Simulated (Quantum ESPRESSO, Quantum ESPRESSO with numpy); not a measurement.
## SiC (Moissanite 3C): pressure against V/V0, fitted and tested on a withheld row

System: SiC (Moissanite 3C), 1 Si and 1 C in the cell, space group F-43m. Cell as run: a = 3.097, b = 3.097, c = 3.097 Å, angles 60.0, 60.0, 60.0°, 2 atoms. From the study “SiC (Moissanite 3C): band edges against volume”.

Method: DFT PBE, scalar-relativistic, plane waves, PseudoDojo norm-conserving pseudopotentials, table sr-pbe-0.4.1-standard (Quantum ESPRESSO 7.5). Settings shared by all rows: cutoff 82 Ry, 8×8×8 k-mesh. A parabola through the 5 volumes nearest rest with the conduction minimum at X gives dE_g/dlnV = 0.88 eV at V/V0 = 1, and the pressures give a bulk modulus of 212 GPa there, so the gap moves by -4 meV/GPa. Semilocal functionals usually give gaps that are too small, and light masses that are too light along with them. Without spin–orbit coupling the valence top is threefold; the coupling would split off one band and change the heavy-hole masses.

Symmetry fixes shape and sites; hole masses are thermal values and scatter by a few per cent.

The table, with one value held back:

| V/V0 | pressure (GPa) |
| --- | --- |
| 0.88 | 34.68 |
| 0.91 | 24.00 |
| 0.94 | 14.80 |
| 0.96 | 9.38 |
| 0.98 | 4.47 |
| 1 | 0.01 |
| 1.02 | -4.02 |
| 1.04 | ? |
| 1.06 | -10.99 |

Choose a law, fit it, and give the withheld pressure (V/V0 = 1.04).

**Law.** The bulk modulus is B = −dP/d ln V, and it changes with volume, so the pressure is fitted as a parabola in u = ln(V/0.98). In symbols, P = c0 + c1 u + c2 u², with pressure in GPa.

**Fit.** Least squares on 8 rows gives c0 = 4.4373, c1 = -231.38 and c2 = 454.495.

| V/V0 | u | computed | fit | computed − fit |
| --- | --- | --- | --- | --- |
| 0.88 | -0.10763 | 34.68 | 34.606 | 0.074 |
| 0.91 | -0.074108 | 24.00 | 24.080 | -0.080 |
| 0.94 | -0.041673 | 14.80 | 14.869 | -0.069 |
| 0.96 | -0.020619 | 9.38 | 9.401 | -0.021 |
| 0.98 | 0 | 4.47 | 4.437 | 0.033 |
| 1 | 0.020203 | 0.01 | -0.052 | 0.062 |
| 1.02 | 0.040005 | -4.02 | -4.092 | 0.072 |
| 1.06 | 0.078472 | -10.99 | -10.921 | -0.069 |

At V = 0.98, where u = 0, the slope gives B = −dP/d ln V = 231 GPa. The fit crosses zero pressure at u = 0.02, V = 0.9998.

**Prediction.** At V/V0 = 1.04, u = 0.059423, so the law predicts -7.707 GPa. The computed value is -7.68 GPa, 0.027 above the prediction (0.4 % of it). The row lies between fitted rows, so this is an interpolation. The miss is smaller than the rms residual of the fit, 0.063.

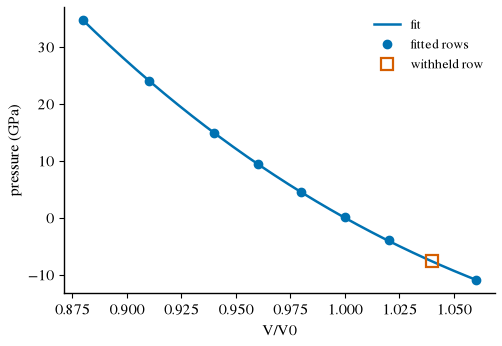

The rows, the fitted law and the withheld row.

Measured cost of this study's runs, whether or not they are used above (Quantum ESPRESSO's pw.x, PBE, SiC, 2 atoms, cutoff 82 Ry), all on 4 MPI ranks of Intel Xeon 6975P-C (Granite Rapids), shared host:

| run | k-mesh | dense mesh | runs | wall time |
| --- | --- | --- | --- | --- |
| SCF | 8×8×8 | – | 11 | 3.2 to 3.9 s each |
| cell relaxation | 8×8×8 | – | 1 | 10 s |
| states at fixed density | 16×16×16 | 16×16×16 | 9 | 6 to 8.3 s each |
| bands at fixed density | – | – | 18 | 3.4 to 7.5 s each |

Each time is that of one step. Some steps read the files of earlier runs, which need not all be listed here.

[Hosts, paths, dates, database ids (printed as entryN), source tags and the programs' standing remarks are cut or masked in the printed files.]
